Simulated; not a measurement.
# N_i (6-fold void) (0) in a 72-atom cell of GaN (P6_3mc)

How does the lattice of GaN (P6_3mc) respond to N_i (6-fold void) at charge 0, and which states lie at the filling edge? The model is a cell of 72 host atoms with 1 N put in.

Method: plane-wave PAW DFT, r2SCAN and HSE06; relaxation and single points of a defect supercell.

### Step 1. The starting structure

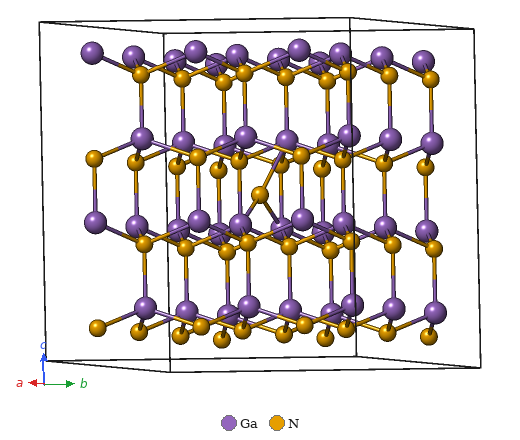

The starting structure, seen slightly off an axis (gallium purple, nitrogen orange). Some periodic images of atoms are drawn too.

The cell holds 73 atoms: 36 Ga and 37 N. Cell: a = 9.550 Å, b = 9.550 Å, c = 10.368 Å, α = 90.0°, β = 90.0°, γ = 120.0°. It derives from GaN (space group P6_3mc). Nearest the centre at fractional (0.721, 0.776, 0.344): N73 at 0.00 Å, N43 at 1.87 Å, Ga41 at 1.87 Å, N67 at 1.87 Å, Ga65 at 1.87 Å, Ga66 at 1.87 Å, N68 at 1.87 Å, N35 at 2.91 Å.

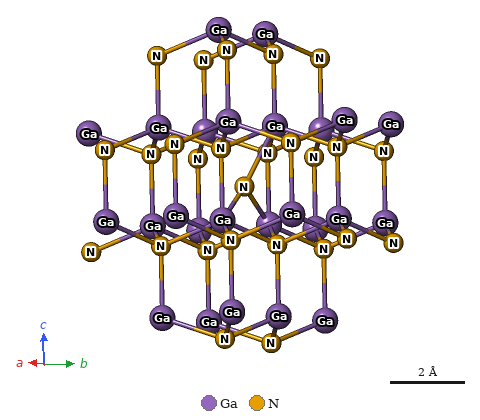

The atoms within 5 Å of the centre.

Coordinates:

```xyz
73
Lattice="9.5498 0.0000 0.0000 -4.7749 8.2704 0.0000 0.0000 0.0000 10.3677" Properties=species:S:1:pos:R:3 pbc="T T T"
Ga    1.5916    0.9189    2.5873
Ga    0.0000    1.8378    5.1792
N     1.5916    0.9189    4.5405
N     0.0000    1.8378    1.9486
Ga    1.5916    0.9189    7.7711
Ga    0.0000    1.8378   10.3630
N     1.5916    0.9189    9.7243
N     0.0000    1.8378    7.1324
Ga    0.0000    3.6757    2.5873
Ga   -1.5917    4.5947    5.1792
N     0.0000    3.6757    4.5405
N    -1.5917    4.5947    1.9486
Ga    0.0000    3.6757    7.7711
Ga   -1.5917    4.5947   10.3630
N     0.0000    3.6757    9.7243
N    -1.5917    4.5947    7.1324
Ga   -1.5917    6.4325    2.5873
Ga   -3.1833    7.3515    5.1792
N    -1.5917    6.4325    4.5405
N    -3.1833    7.3515    1.9486
Ga   -1.5917    6.4325    7.7711
Ga   -3.1833    7.3515   10.3630
N    -1.5917    6.4325    9.7243
N    -3.1833    7.3515    7.1324
Ga    4.7750    0.9189    2.5873
Ga    3.1832    1.8378    5.1792
N     4.7750    0.9189    4.5405
N     3.1832    1.8378    1.9486
Ga    4.7750    0.9189    7.7711
Ga    3.1832    1.8378   10.3630
N     4.7750    0.9189    9.7243
N     3.1832    1.8378    7.1324
Ga    3.1833    3.6757    2.5873
Ga    1.5916    4.5947    5.1792
N     3.1833    3.6757    4.5405
N     1.5916    4.5947    1.9486
Ga    3.1833    3.6757    7.7711
Ga    1.5916    4.5947   10.3630
N     3.1833    3.6757    9.7243
N     1.5916    4.5947    7.1324
Ga    1.5917    6.4325    2.5873
Ga    0.0000    7.3515    5.1792
N     1.5917    6.4325    4.5405
N     0.0000    7.3515    1.9486
Ga    1.5917    6.4325    7.7711
Ga    0.0000    7.3515   10.3630
N     1.5917    6.4325    9.7243
N     0.0000    7.3515    7.1324
Ga    7.9582    0.9189    2.5873
Ga    6.3666    1.8378    5.1792
N     7.9582    0.9189    4.5405
N     6.3666    1.8378    1.9486
Ga    7.9582    0.9189    7.7711
Ga    6.3666    1.8378   10.3630
N     7.9582    0.9189    9.7243
N     6.3666    1.8378    7.1324
Ga    6.3666    3.6757    2.5873
Ga    4.7749    4.5947    5.1792
N     6.3666    3.6757    4.5405
N     4.7749    4.5947    1.9486
Ga    6.3666    3.6757    7.7711
Ga    4.7749    4.5947   10.3630
N     6.3666    3.6757    9.7243
N     4.7749    4.5947    7.1324
Ga    4.7749    6.4325    2.5873
Ga    3.1833    7.3515    5.1792
N     4.7749    6.4325    4.5405
N     3.1833    7.3515    1.9486
Ga    4.7749    6.4325    7.7711
Ga    3.1833    7.3515   10.3630
N     4.7749    6.4325    9.7243
N     3.1833    7.3515    7.1324
N     3.1833    6.4138    3.5639
```

The host's dielectric constants go in as inputs: (5.83, 5.83, 6.02) for the electrons alone, (10.10, 10.10, 11.19) with the ions, computed on the host (DFPT, PBEsol).

The cell's shortest repeat is 9.5 Å.

Spin is on, and the cell's moment is fixed at 1 μB.

### Step 2. Geometry, r2SCAN

Random displacements of about 0.05 Å break the site symmetry at the start, so that the relaxation can reach a distorted minimum if there is one. Forces are taken at one point at (¼, ¼, ¼). The electron count is odd, so at least one spin is unpaired; this run locks the moment at 1 μB.

Contents of q0_M1.relax/input.yaml:

```yaml
crystal:
  lattice:
    - [3.18327261, 0.0, 0.0]
    - [-1.5916363, 2.75679494, 0.0]
    - [0.0, 0.0, 5.18383173]
  atoms:
    - { symbol: Ga, position: [0.666667, 0.333333, 0.499106] }
    - { symbol: Ga, position: [0.333333, 0.666667, 0.999106] }
    - { symbol: "N", position: [0.666667, 0.333333, 0.875894] }
    - { symbol: "N", position: [0.333333, 0.666667, 0.375894] }
  supercell: [3, 3, 2]
  defects:
    - { interstitial: { symbol: "N", position: [0.72109, 0.775513, 0.34375] } }
basis:
  ecutwfc: 500
  xc_grid: 2
hamiltonian:
  xc: r2scan
  pseudopotentials: { kind: paw, paw: { folder: soft_1 } }
kpoints:
  mp_grid: { grid: [1, 1, 1], shift: [0.25, 0.25, 0.25] }
magnetization:
  spin_polarized: true
  initial_magnetization: 1
  spin_locking: { lock_magnetization: hard }
scf:
  occupations: { method: fixed }
  max_iter: 100
output:
  forces: true
  charged_corrections:
    epsilon: [5.83, 5.83, 6.02]
    static_epsilon: [10.1, 10.1, 11.19]
    defect_position: [0.72109, 0.775513, 0.34375]
relax:
  f_tol: 0.02
  max_steps: 60
  random_displacement: { amplitude: 0.05, seed: 4264 }
checkpoint:
  write: "../q0_M1.relax.run"
  compress: false
  write_wavefunctions: true
  write_every: 100000
```

The run is started by

```sh
$ dft run input.yaml --threads 32 --pin off --max-ram 84787MiB --backend cuda --events-out ev --progress --plain --runs-dir out --max-vram 78GiB
```

Numbers of over 12 decimals in the logs are rounded to 6 here.

Log:

```text
[... repeated set-up lines and file paths are left out, and long positions are rounded to six places ...]
Warning: This run holds its total moment fixed (magnetization.spin_locking.lock_magnetization: hard) and mixes its density by anderson or broyden (scf.mixing.algorithm, typed or taken by auto). [...]
Engine: dft, aarch64-unknown-linux-gnu
Pseudopotentials: kind: paw
Pseudopotential: Ga, paw, valence charge 13, recommended cutoff 500 eV (meta_gga), soft_1/Ga.paw
Pseudopotential: N, paw, valence charge 5, recommended cutoff 500 eV (meta_gga), soft_1/N.paw
Functional definition: r2SCAN
  parameter k0 = 0.174
  parameter k1 = 0.065
  parameter a1 = 4.9479
  exchange = r2scan_x(k0 = k0, k1 = k1, a1 = a1)
  correlation = r2scan_c
[...]
Crystal: 73 atoms, lattice volume = 818.845 Å³
Basis set: ecut = 500 eV, 20899 PW (Γ), exchange–correlation on 144×144×160 points (8 copies of the dense FFT grid, shifted against one another)
Bands: 400, of which v1, the nominal top of the filled ones, is band 327 counted from 1 (326 counted from 0)
Symmetry: 1 space group operations
k-points: 1
Non-local potential: Ga, projectors of the file, l = 0: 2, l = 1: 2, l = 2: 3, l = 3: 1
Non-local potential: N, projectors of the file, l = 0: 2, l = 1: 2, l = 2: 1
PAW form: soft (Blöchl's): semilocal exchange-correlation on the pseudo side does not see the compensation charge
PAW frozen core: Ga, regenerated for the run's functional (the file was generated under x = pbe(κ = 0.804, μ = 0.219515), c = pbe(β = 0.066725))
PAW frozen core: N, regenerated for the run's functional (the file was generated under x = pbe(κ = 0.804, μ = 0.219515), c = pbe(β = 0.066725))
PAW one-centre angular grid: Ga, 590 points (default); XC on 160 Gauss nodes
PAW one-centre angular grid: N, 302 points (default); XC on 160 Gauss nodes
Initial density: superposition of atomic densities (chi_scale 0.1, normalization cell, long waves kept (reshape's long-wave potential 0.23 eV rms))
Starting moments: Σ|m| = 1 μB on 73 of 73 sites
Initial wavefunctions: pseudopotential atomic-orbital guess
[...]
Functional: x = r2scan, c = r2scan; τ floored in thin density (d = 2e-4 eV/Å³)
SCF iter   1: F=—  HF=-150742.219878 eV  |Δ(HF+E_count)|=         —  Δρ=5.96e-2 (↑5.78e-2 ↓5.96e-2)  dr2=8.99e1  dr2_τ=2.59e0  dr2_m=2.51e-1  M=1.000 μB ∫|m|=1.050 μB  Hψ=2108
preconditioner: auto → Resta (q_TF=auto, 2.627 Å⁻¹)  ε∞=4.4  [insulator: Δε(μ)=0.344 eV  Ē_g=17.864 eV  n_scr=236 (ndim 8)  ℏωp=33.2 eV  f_vac=0.000  ε∞_Penn≈4.4]
spin=Collinear: Resta preconditioning applied to the charge; magnetization (m = ρ↑ − ρ↓) channel mixes plain (no charge-response kernel on spin).
SCF iter   2: F=—  HF=-150727.840071 eV  |Δ(HF+E_count)|=    1.44e1  Δρ=3.76e-2 (↑3.76e-2 ↓3.71e-2)  dr2=3.23e1  dr2_τ=1.35e-1  dr2_m=1.09e-2  M=1.000 μB ∫|m|=1.182 μB  Hψ=1533  κ⁻¹=1.0e0(r=1)
[...]
SCF iter  12: F=-150725.262944 eV  HF=-150725.262943 eV  |Δ(HF+E_count)|=   2.09e-5  Δρ=2.19e-5 (↑2.09e-5 ↓2.19e-5)  dr2=7.57e-6  dr2_τ=4.72e-8  dr2_m=4.48e-8  M=1.000 μB ∫|m|=1.169 μB  Hψ=2114
SCF 1 converged in 12 iterations: F = -150725.262944 eV  dr2 = 7.57e-6
  greatest PAW one-centre occupation: 0.995 electrons in one spin orbital (limit 2), on the Ga atom at site 65 (counted from 0), in its partial waves of l = 2
relax step   1: F+E_penalty+E_count = -150725.26294394 eV  Δ(F+E_penalty+E_count) = +0.000e0 eV  max|allowed force component| = 4.889e0 eV/Å  Δτ_max = 0.0000 Å  (12 SCF iters, dr2 threshold 1.00e-5 eV, accepted)
[... the SCF cycles and remarks between the steps are left out from here to the last step ...]
relax step   2: F+E_penalty+E_count = -150727.80737501 eV  Δ(F+E_penalty+E_count) = -2.544e0 eV  max|allowed force component| = 2.619e0 eV/Å  Δτ_max = 0.1482 Å  (8 SCF iters, dr2 threshold 1.00e-4 eV, accepted)
relax step   7: F+E_penalty+E_count = -150731.29769039 eV  Δ(F+E_penalty+E_count) = -4.303e-1 eV  max|allowed force component| = 6.923e-1 eV/Å  Δτ_max = 0.1915 Å  (8 SCF iters, dr2 threshold 1.00e-4 eV, accepted)
relax step  12: F+E_penalty+E_count = -150731.51372813 eV  Δ(F+E_penalty+E_count) = -4.266e-2 eV  max|allowed force component| = 4.528e-1 eV/Å  Δτ_max = 0.0565 Å  (15 SCF iters, accepted)
relax step  17: F+E_penalty+E_count = -150731.53411582 eV  Δ(F+E_penalty+E_count) = -2.767e-4 eV  max|allowed force component| = 4.373e-2 eV/Å  Δτ_max = 0.0087 Å  (11 SCF iters, accepted)
relax step  22: F+E_penalty+E_count = -150731.53663640 eV  Δ(F+E_penalty+E_count) = -3.750e-4 eV  max|allowed force component| = 2.965e-2 eV/Å  Δτ_max = 0.0172 Å  (11 SCF iters, dr2 threshold 5.27e-7 eV, accepted)
[...]
SCF 25 converged in 7 iterations: F = -150731.537333 eV  dr2 = 2.36e-6
[...]
SCF iter  11: F=-150731.537458 eV  HF=-150731.537458 eV  |Δ(HF+E_count)|=   2.00e-8  Δρ=5.12e-7 (↑2.76e-7 ↓5.12e-7)  dr2=3.21e-9  dr2_τ=4.70e-11  dr2_m=3.33e-10  M=1.000 μB ∫|m|=1.153 μB  Hψ=2115
SCF 27 converged in 11 iterations: F = -150731.537458 eV  dr2 = 3.21e-9
relax step  27: F+E_penalty+E_count = -150731.53745845 eV  Δ(F+E_penalty+E_count) = -1.255e-4 eV  max|allowed force component| = 9.756e-3 eV/Å  Δτ_max = 0.0046 Å  (11 SCF iters, accepted)
[...]
NSCF: frozen V_eff on 1 k-points
the band table was solved once a step of the walk had ended and its energy, with any forces and stress, was formed, with the checks that follow a solve (3684 applications of the Hamiltonian). They found nothing against the state; [...]
[...]
iter 1 solved again at ethr=1.00e-12 eV; its pass at ethr=3.10e-3 eV (dr2=3.94e-9 eV) is discarded
SCF iter   1: F=—  HF=-150731.537458 eV  |Δ(HF+E_count)|=         —  Δρ=5.11e-7 (↑2.76e-7 ↓5.11e-7)  dr2=3.19e-9  dr2_τ=4.63e-11  dr2_m=3.31e-10  M=1.000 μB ∫|m|=1.153 μB  Hψ=2871
[...]
SCF iter   2: F=-150731.537458 eV  HF=-150731.537458 eV  |Δ(HF+E_count)|=   1.98e-9  Δρ=4.26e-7 (↑2.46e-7 ↓4.26e-7)  dr2=2.32e-9  dr2_τ=1.28e-11  dr2_m=1.05e-10  M=1.000 μB ∫|m|=1.153 μB  Hψ=1461
SCF 28 converged in 2 iterations: F = -150731.537458 eV  dr2 = 2.32e-9
[...]
NSCF: frozen V_eff on 1 k-points
the band table was solved once a step of the walk had ended and its energy, with any forces and stress, was formed, with the checks that follow a solve (2862 applications of the Hamiltonian). They found nothing against the state; [...]
SCF converged after 2 iterations
Stability not checked: this state was not tested for a lower state beside it, because the mixer in use, unlike msr1, does not test its closes by its own steps (another_mixer; see scf.mixing.algorithm and scf.lower_state_search)
Magnetization: 1.0000 μB (327.0000 up, 326.0000 down)
Absolute magnetization: 1.1566 μB (∫|ρ↑−ρ↓|, with the PAW one-centre terms)
Spin contamination: 0.0065 ħ² per cell (⟨S²⟩ above its minimum at these occupations)
Per-site moments (μB) at R_I (Å): [(1.6398463198767138e-5, 0.801055), (0.000961317, 0.790433), (-0.000344239, 0.801742), [... 6 left out ...]
Free energy (F): -150731.537458 eV
Harris-Foulkes:  -150731.537458 eV  (|F-HF|=2.62e-10)
Internal energy: -150731.537458 eV  (E = F + TS)
E sigma→0 (E₀):  -150731.537458 eV
Fermi energy:    10.956149 (↑ 10.716821, ↓ 10.956149) eV
--- Per-component energies (eV) ---
  E_band       = -479.632642
  E_kinetic    = 8804.928710
  E_local      = -51057.519191  (includes V_loc(G=0)·N_el)
  E_nonlocal   = -1871.627034
  E_hartree    = 32398.216115
  E_xc         = -4235.420269
  E_vxc        = -5132.184734  (∫ρ·V_xc dr)
  E_paw        = -77222.892763  (= ΣΔE_a)
  E_vpaw       = -16299.632680  (= ΣTr[D̂ρ^β])
  E_aug_tail   = 0.000911  (compensation charges beyond the density's cutoff)
  E_vtau       = 279.969482  (kinetic-family band-sum trace: ∫τ·v_τ [+ j·A + Jᵃ·Aᵃ] dr)
  E_ewald      = -57522.619687
  E_core_change = -24.604250  (= ΣΔE_core)
  E_smearing   = -0.000000  (= −TS)
  E_closure    = -0.000000  (closes the sum)
  Σ components = -150731.537458   (vs F -150731.537458, Δ=0.00e0)
--- Forces (eV/Å), atoms counted from 1 ---
  atom   1  Ga     0.00256809    -0.00077502    -0.00312339
  atom   2  Ga     0.00280043     0.00294295    -0.00259797
  [... 4 atoms left out ...]
  [... 67 more lines of this table ...]
  max |Σ_I F_I| component: 2.07e-3 eV/Å
--- Band table (eV) ---
  k-point 0 ↑: bands = ["-10.3637", "-7.0725", "-6.8844", "-6.8414", "-6.7741", "-6.6341", "-6.6068", "-6.4710", "-6.4586", "-6.4463", [... rest cut ...]
  k-point 0 ↓: bands = ["-9.8329", "-7.0656", "-6.8821", "-6.8283", "-6.7698", "-6.6322", "-6.5944", "-6.4667", "-6.4545", "-6.4322", [... rest cut ...]
--- Relaxed structure (27 steps of the walk, 22 accepted, 0 SCFs on fresh bases) ---
  F+E_penalty+E_count = -150731.53745845 eV   max|allowed force component| = 9.756e-3 eV/Å
  atoms:
    - { symbol: Ga, position: [0.225367, 0.111519, 0.248943] }
    - { symbol: Ga, position: [0.114552, 0.222971, 0.498898] }
    [... 4 atoms left out ...]
  [... 67 more lines of this table ...]
```

Elapsed: 31 s, on 1 × NVIDIA GB200 with 32 threads of Arm Neoverse V2, shared host; peak memory 2.4 GiB; 2 min of CPU time.

Relaxation path (22 of 27):

| step | energy less that of the first step (eV) | largest force component (eV/Å) |
| --- | --- | --- |
| 1 | 0.0000 | 4.8891 |
| 2 | -2.5444 | 2.6194 |
| 3 | -3.7673 | 2.0999 |
| 5 | -4.9153 | 2.1867 |
| 6 | -5.6045 | 1.3774 |
| 7 | -6.0347 | 0.6923 |
| 8 | -6.1489 | 0.4861 |
| 10 | -6.2081 | 0.6803 |
| 11 | -6.1314 | 1.5372 |
| 12 | -6.2508 | 0.4528 |
| 13 | -6.2459 | 0.3833 |
| 15 | -6.2706 | 0.0226 |
| 16 | -6.2709 | 0.0362 |
| 17 | -6.2712 | 0.0437 |
| 18 | -6.2718 | 0.0440 |
| 20 | -6.2501 | 0.5517 |
| 21 | -6.2733 | 0.0377 |
| 22 | -6.2737 | 0.0296 |
| 23 | -6.2733 | 0.0573 |
| 25 | -6.2744 | 0.0230 |
| 26 | -6.2733 | 0.0804 |
| 27 | -6.2745 | 0.0098 |

Relaxation steps 11, 13, 20, 23, 26 were tried and not accepted.

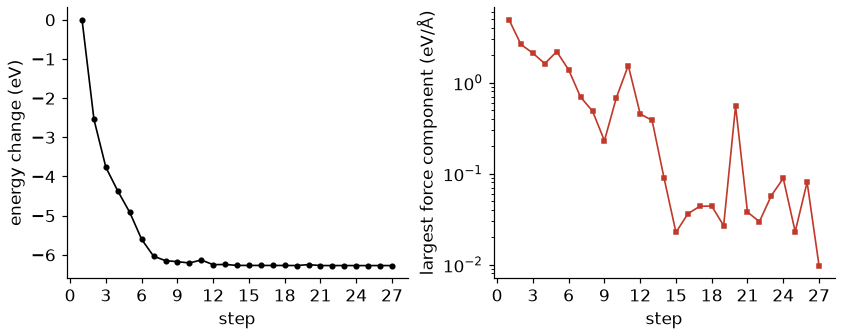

Energy and largest force along the relaxation.

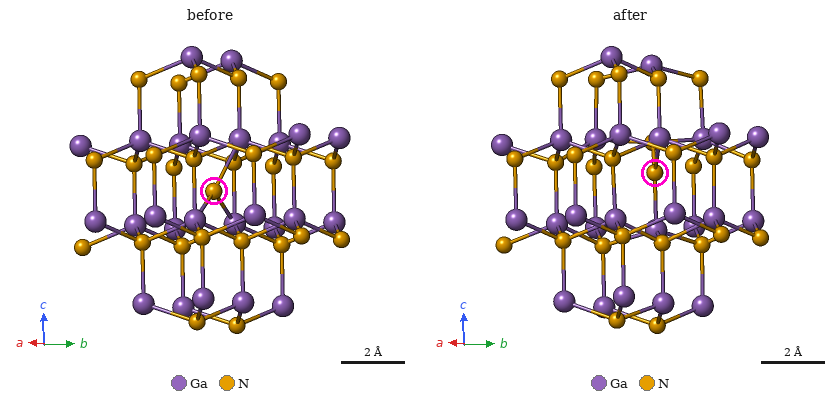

Before and after: the atoms that start within 5 Å of the centre. N73, which moves most, is ringed if it is among them.

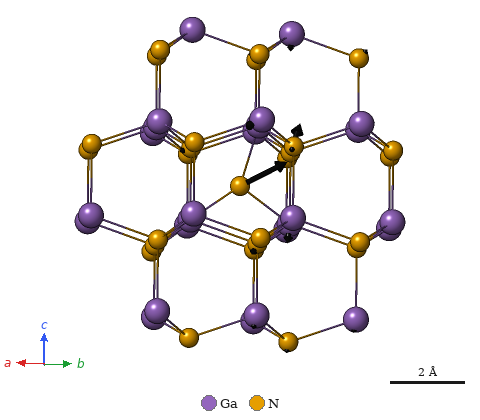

Displacements in the relaxation from the typed sites near the centre, scaled, the mean shift taken out; the longest in the cell stands for 1.27 Å.

The atoms that moved most (Å, from the sites as typed, ahead of the random displacement, the mean shift of all atoms taken out):

| atom | dx | dy | dz | length |
| --- | --- | --- | --- | --- |
| N73 | -1.104 | 0.251 | 0.579 | 1.271 |
| N43 | -0.327 | -0.166 | 0.610 | 0.711 |
| Ga41 | 0.064 | 0.057 | -0.261 | 0.275 |
| Ga66 | 0.254 | 0.095 | -0.011 | 0.271 |
| Ga42 | -0.210 | 0.043 | 0.099 | 0.236 |
| Ga34 | -0.029 | -0.187 | 0.132 | 0.231 |
| Ga45 | 0.005 | -0.013 | -0.178 | 0.178 |
| N68 | 0.100 | 0.043 | -0.132 | 0.171 |

The largest force component ends at 0.0098 eV/Å, within the tolerance of 0.02 eV/Å. The energy fell by 6.27 eV, counted from the randomly displaced start.

Neighbours of N73 at the end:

| atom | distance (Å) |
| --- | --- |
| N43 | 1.356 |
| Ga66 | 1.873 |
| Ga41 | 1.874 |
| Ga34 | 2.593 |
| Ga42 | 2.658 |
| N68 | 2.719 |
| N51 | 2.847 |
| N67 | 2.849 |

Among the atoms that came to bonding distance: N43–N73 1.36 Å (from 1.87).

(Continued in part 2 of 2.)

[Logs are printed without paths, hosts, clocks, repeated set-up lines and the standing remarks that a program may print on its own settings, such as how far it seeks lower states.]

[Hosts, paths, dates, database ids (printed as entryN), source tags and the programs' standing remarks are cut or masked in the printed files.]

[A defect's name tells the site on which it was built; relaxed atoms can leave that site.]

[For some hosts the program warned that the k-mesh of the response run may be too coarse for force constants and the static dielectric constant; such warnings are not shown here.]
